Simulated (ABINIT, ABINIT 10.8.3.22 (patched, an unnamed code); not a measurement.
# Ca2H6Os (Fm-3m): G0W0 with ABINIT, start to end

Aim: the G0W0 gap of Ca2H6Os (Fm-3m) on PBEsol, step by step.

Calculated with ABINIT 10.8.3.22 (patched build); PBEsol and many-body steps on it, plane waves.

## (1) The structure

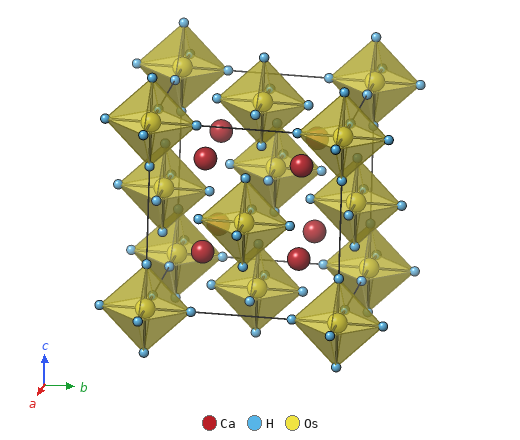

Start, viewed slightly off an axis; calcium red, hydrogen blue, osmium yellow. This picture shows the conventional cell, with its axes. Some periodic images of atoms are drawn too.

The cell and positions are those that the Materials Project relaxed with its own functionals (PBE, PBE+U or r2SCAN), kept fixed. Spin-orbit coupling is left out unless a step names it.

## (2) Ground state

This step: ABINIT 10.8.3.22 (patched build); DFT, PBEsol, plane waves, norm-conserving pseudopotentials.

The ground-state density comes first.

run.abi reads:

```
acell 3*1.0 Angstrom
rprim 
  -0.000000000000 3.614821300000 3.614821300000
  3.614821300000 -0.000000000000 3.614821300000
  3.614821300000 3.614821300000 -0.000000000000
ntypat 3
znucl 20 1 76
natom 9
typat 1 1 2 2 2 2 2 2 3
xred 
  0.250000000000 0.250000000000 0.250000000000
  0.750000000000 0.750000000000 0.750000000000
  0.762819760000 0.237180240000 0.237180240000
  0.237180240000 0.762819760000 0.762819760000
  0.237180240000 0.762819760000 0.237180240000
  0.762819760000 0.237180240000 0.762819760000
  0.237180240000 0.237180240000 0.762819760000
  0.762819760000 0.762819760000 0.237180240000
  0.000000000000 0.000000000000 0.000000000000
pp_dirpath "pseudos"
pseudos "Ca.upf, H.upf, Os.upf"
ecut 33
ngkpt 6 6 6
nshiftk 1
shiftk 0 0 0
kptopt 1
chksymbreak 0
nband 29
occopt 1
tolvrs 1e-10
nstep 60
prtwf 0
optforces 0
optstress 0
indata_prefix "in"
outdata_prefix "out"
tmpdata_prefix "tmp"
```

On the command line:

```console
$ abinit run.abi > log
```

Numbers of over 12 decimals in the logs are rounded to 6 here.

Output:

```text
.Version 10.8.3.22 of ABINIT. v10.8.2 released Aug 2026.

 Symmetries : space group Fm -3 m (#225); Bravais cF (face-center cubic)
================================================================================
 Values of the parameters that define the memory need of the present run
     intxc =       0    ionmov =       0      iscf =       7    lmnmax =       8
     lnmax =       8     mgfft =      50  mpssoang =       4    mqgrid =    3001
     natom =       9  nloc_mem =       1    nspden =       1   nspinor =       1
    nsppol =       1      nsym =      48    n1xccc =    2501    ntypat =       3
    occopt =       1   xclevel =       2
-    mband =          29        mffmem =           1         mkmem =          16
       mpw =        5793          nfft =      125000          nkpt =          16
================================================================================
  Rough estimation (10% accuracy) of disk space for files :
================================================================================

--------------------------------------------------------------------------------
------------- Echo of variables that govern the present computation ------------
--------------------------------------------------------------------------------
 -outvars: echo values of preprocessed input variables --------
            acell      1.8897261259E+00  1.8897261259E+00  1.8897261259E+00 Bohr

      chksymbreak           0
             ecut      3.30000000E+01 Hartree
-          fftalg         112

              ixc     -116133
              kpt      0.00000000E+00  0.00000000E+00  0.00000000E+00
                       1.66666667E-01  0.00000000E+00  0.00000000E+00
                       3.33333333E-01  0.00000000E+00  0.00000000E+00
                       5.00000000E-01  0.00000000E+00  0.00000000E+00
                       1.66666667E-01  1.66666667E-01  0.00000000E+00
                       3.33333333E-01  1.66666667E-01  0.00000000E+00
                       5.00000000E-01  1.66666667E-01  0.00000000E+00
                      -3.33333333E-01  1.66666667E-01  0.00000000E+00
                      -1.66666667E-01  1.66666667E-01  0.00000000E+00
   [... 5 further rows ...]
                      -3.33333333E-01  3.33333333E-01  1.66666667E-01
                      -3.33333333E-01  5.00000000E-01  1.66666667E-01
         kptrlatt        6    0    0      0    6    0      0    0    6
          kptrlen      5.79631459E+01
P           mkmem          16
            natom           9
            nband          29
            ngfft          50      50      50
             nkpt          16
            nstep          60
             nsym          48
           ntypat           3
              occ      2.000000  2.000000  2.000000  2.000000  2.000000  2.000000
                       2.000000  2.000000  2.000000  2.000000  2.000000  2.000000
                       2.000000  2.000000  2.000000  2.000000  2.000000  2.000000
                       2.000000  2.000000  2.000000  0.000000  0.000000  0.000000
                       0.000000  0.000000  0.000000  0.000000  0.000000
        optforces           0
        optstress           0
            prtwf           0
            rprim     -0.0000000000E+00  3.6148213000E+00  3.6148213000E+00
[...]
spgroup         225

           tolvrs      1.00000000E-10

             xred      2.5000000000E-01  2.5000000000E-01  2.5000000000E-01
[...]
znucl       20.00000    1.00000   76.00000

================================================================================

 chkinp: Checking input parameters for consistency.

================================================================================
== DATASET  1 ==================================================================
-   mpi_nproc: 1, omp_nthreads: -1 (-1 if OMP is not activated)

--- !DatasetInfo
iteration_state: {dtset: 1, }
dimensions: {natom: 9, nkpt: 16, mband: 29, nsppol: 1, nspinor: 1, nspden: 1, mpw: 5793, }
cutoff_energies: {ecut:  33.0, pawecutdg:  -1.0, }
electrons: {nelect:   4.20000000E+01, charge:   0.00000000E+00, occopt:   1.00000000E+00, tsmear:   1.00000000E-02, }

 Real(R)+Recip(G) space primitive vectors, cartesian coordinates (Bohr,Bohr^-1):
 R(1)=  0.0000000  6.8310223  6.8310223  G(1)= -0.0731955  0.0731955  0.0731955
 R(2)=  6.8310223  0.0000000  6.8310223  G(2)=  0.0731955 -0.0731955  0.0731955
 R(3)=  6.8310223  6.8310223  0.0000000  G(3)=  0.0731955  0.0731955 -0.0731955
 Unit cell volume ucvol=  6.3751014E+02 bohr^3
 Angles (23,13,12)=  6.00000000E+01  6.00000000E+01  6.00000000E+01 degrees

 getcut: wavevector=  0.0000  0.0000  0.0000  ngfft=  50  50  50
         ecut(hartree)=     33.000   => boxcut(ratio)=   2.00226

--- Pseudopotential description ------------------------------------------------
- Ca Generated using ONCVPSP code by D. R. Hamann
- 20.00000  10.00000  180301                  znucl, zion, pspdat
12 -116133 2 -1 1746                          pspcod,pspxc,lmax,lloc,mmax
     nproj     2     2     2     0
  pspatm : epsatm=   12.46101000
         --- l  ekb(1:nproj) -->
[...]
pspatm: atomic psp has been read  and splines computed

- H Generated using ONCVPSP code by D. R. Hamann
-  1.00000   1.00000  180301                  znucl, zion, pspdat
[...]
pspatm : epsatm=    0.35585368
         --- l  ekb(1:nproj) -->
[...]
1   -0.494138
 pspatm: atomic psp has been read  and splines computed

- Os Generated using ONCVPSP code by D. R. Hamann
- 76.00000  16.00000  180301                  znucl, zion, pspdat
12 -116133 3 -1 1328                          pspcod,pspxc,lmax,lloc,mmax
     nproj     2     2     2     2
  pspatm : epsatm=   26.11825285
         --- l  ekb(1:nproj) -->
[...]
pspatm: atomic psp has been read  and splines computed

   2.23336659E+03                                ecore*ucvol(ha*bohr**3)
--------------------------------------------------------------------------------

_setup2: Arith. and geom. avg. npw (full set) are    5770.097    5770.074

================================================================================

--- !BeginCycle
iteration_state: {dtset: 1, }
solver: {iscf: 7, nstep: 60, nline: 4, wfoptalg: 0, }
tolerances: {tolvrs: 1.00E-10, }

     iter   Etot(hartree)      deltaE(h)  residm     vres2
 ETOT  1  -181.97474523611    -1.820E+02 6.281E-02 6.014E+02
 ETOT  2  -182.06910585780    -9.436E-02 1.017E-02 2.324E+02
 ETOT  3  -182.09040153516    -2.130E-02 9.700E-03 1.225E+02
 ETOT  4  -182.10835732956    -1.796E-02 4.525E-03 7.864E-01
 ETOT  5  -182.10841716850    -5.984E-05 1.333E-03 8.280E-02
 ETOT  6  -182.10842636675    -9.198E-06 2.347E-03 2.303E-03
 ETOT  7  -182.10842645690    -9.015E-08 1.017E-03 2.870E-04
 ETOT  8  -182.10842649386    -3.695E-08 2.307E-03 1.070E-05
 ETOT  9  -182.10842649539    -1.534E-09 3.667E-04 4.011E-08
 ETOT 10  -182.10842649539    -5.400E-13 1.102E-03 2.403E-10
 ETOT 11  -182.10842649539    -2.473E-12 1.865E-04 1.599E-10
 ETOT 12  -182.10842649540    -2.103E-12 2.870E-04 2.732E-11

 At SCF step   12       vres2   =  2.73E-11 < tolvrs=  1.00E-10 =>converged.

--- !ResultsGS
iteration_state: {dtset: 1, }
comment   : Summary of ground state results
lattice_vectors:
- [ -0.0000000,   6.8310223,   6.8310223, ]
- [  6.8310223,  -0.0000000,   6.8310223, ]
- [  6.8310223,   6.8310223,  -0.0000000, ]
lattice_lengths: [   9.66052,    9.66052,    9.66052, ]
lattice_angles: [ 60.000,  60.000,  60.000, ] # degrees, (23, 13, 12)
lattice_volume:   6.3751014E+02
convergence: {deltae: -2.103E-12, res2:  2.732E-11, residm:  2.870E-04, diffor:  0.000E+00, }
etotal    :  -1.82108426E+02
entropy   :   0.00000000E+00
fermie    :   1.69893292E-01
cartesian_stress_tensor: null
pressure_GPa: null
xred      :
- [  2.5000E-01,   2.5000E-01,   2.5000E-01, Ca]
- [  7.5000E-01,   7.5000E-01,   7.5000E-01, Ca]
- [  7.6282E-01,   2.3718E-01,   2.3718E-01,  H]
- [  2.3718E-01,   7.6282E-01,   7.6282E-01,  H]
- [  2.3718E-01,   7.6282E-01,   2.3718E-01,  H]
- [  7.6282E-01,   2.3718E-01,   7.6282E-01,  H]
- [  2.3718E-01,   2.3718E-01,   7.6282E-01,  H]
- [  7.6282E-01,   7.6282E-01,   2.3718E-01,  H]
- [  0.0000E+00,   0.0000E+00,   0.0000E+00, Os]
cartesian_forces: null
force_length_stats: {min: null, max: null, mean: null, }

 Integrated electronic density in atomic spheres:
 ------------------------------------------------
 Atom  Sphere_radius  Integrated_density
[...]
================================================================================

 ----iterations are completed or convergence reached----

 Mean square residual over all n,k,spin=   31.899E-07; max=  28.702E-05
 reduced coordinates (array xred) for    9 atoms
[...]
0.237180240000      0.762819760000      0.237180240000
       0.762819760000      0.237180240000      0.762819760000
       0.237180240000      0.237180240000      0.762819760000
       0.762819760000      0.762819760000      0.237180240000
       0.000000000000      0.000000000000      0.000000000000
 rms dE/dt=  0.0000E+00; max dE/dt=  0.0000E+00; dE/dt below (all hartree)
    1       0.000000000000      0.000000000000      0.000000000000
    2       0.000000000000      0.000000000000      0.000000000000
    3       0.000000000000      0.000000000000      0.000000000000
    4       0.000000000000      0.000000000000      0.000000000000
    5       0.000000000000      0.000000000000      0.000000000000
    6       0.000000000000      0.000000000000      0.000000000000
    7       0.000000000000      0.000000000000      0.000000000000
    8       0.000000000000      0.000000000000      0.000000000000
    9       0.000000000000      0.000000000000      0.000000000000

 cartesian coordinates (angstrom) at end:
    1      1.807411     1.807411     1.807411
[...]
5      3.614821     1.714728     3.614821
    6      3.614821     5.514914     3.614821
    7      3.614821     3.614821     1.714728
    8      3.614821     3.614821     5.514914
    9      0.000000     0.000000     0.000000
 length scales=  1.889726125908  1.889726125908  1.889726125908 bohr
              =  1.000000000000  1.000000000000  1.000000000000 angstroms
 prteigrs : about to open file out_EIG
 Fermi (or HOMO) energy (hartree) =   0.16989   Average Vxc (hartree)=  -0.37132
 Eigenvalues (hartree) for nkpt=  16  k points:
 kpt#   1, nband= 29, wtk=  0.00463, kpt=  0.0000  0.0000  0.0000 (reduced coord)
  -2.90982   -1.41872   -1.41872   -1.41872   -1.26379   -1.26222   -0.57168   -0.57168
  -0.57168   -0.56639   -0.56639   -0.56639   -0.08999    0.02372    0.02372    0.09311
   0.09311    0.09311    0.16341    0.16341    0.16341    0.33036    0.33036    0.34590
   0.41192    0.41192    0.41192    0.44611    0.44625
 prteigrs : prtvol=0 or 1, do not print more k-points.

--- !EnergyTerms
iteration_state     : {dtset: 1, }
comment             : Components of total free energy in Hartree
kinetic             :  5.78149834916447E+01
hartree             :  4.48920926403254E+01
xc                  : -3.72244298216183E+01
Ewald energy        : -1.09621101542026E+02
psp_core            :  3.50326442273684E+00
local_psp           : -1.52883198613859E+02
non_local_psp       :  1.14099629273991E+01
total_energy        : -1.82108426495397E+02
total_energy_eV     : -4.95542273201408E+03
band_energy         : -2.47309855334778E+01

== END DATASET(S) ==============================================================
================================================================================

 -outvars: echo values of variables after computation  --------
           etotal     -1.8210842650E+02
            nband          29
             nkpt          16
          spgroup         225
 [... the other variables as echoed above ...]

 Calculation completed.
```

Wall time 2.4 min (1 MPI rank of Arm Neoverse V1, shared host); peak memory 0.12 GiB.

Numbers from this step:

```yaml
total_energy: -4955.4227 eV
gap: 2.598 eV
k_of_the_valence_top: -0.3333, 0.5, 0.1667
k_of_the_conduction_bottom: 0.5, 0.5, 0
least_direct_gap: 2.604 eV
```

The gap is indirect, with the least direct gap 0.007 eV higher.

(Continued in part 2 of 3.)

[Paths, hosts, dates, memory and timing lines, banners, echoed tables and standing remarks are left out of the program output.]

[Logs are printed without paths, hosts, clocks, repeated set-up lines and the standing remarks that a program may print on its own settings, such as how far it seeks lower states.]

[Runs of the session that timed out or met a known fault of the program may be left out.]

[Hosts, paths, dates, database ids (printed as entryN), source tags and the programs' standing remarks are cut or masked in the printed files.]

[G0W0 gaps are taken among the corrected bands and points alone; a level outside them can change the order at an edge.]

[Where the unnamed code stands beside ABINIT at settings called matched, ABINIT's density can come from a denser mesh and the files from another edition; pairs whose starting gaps differed by over 0.03 eV were left out, so agreement reads better than it is.]
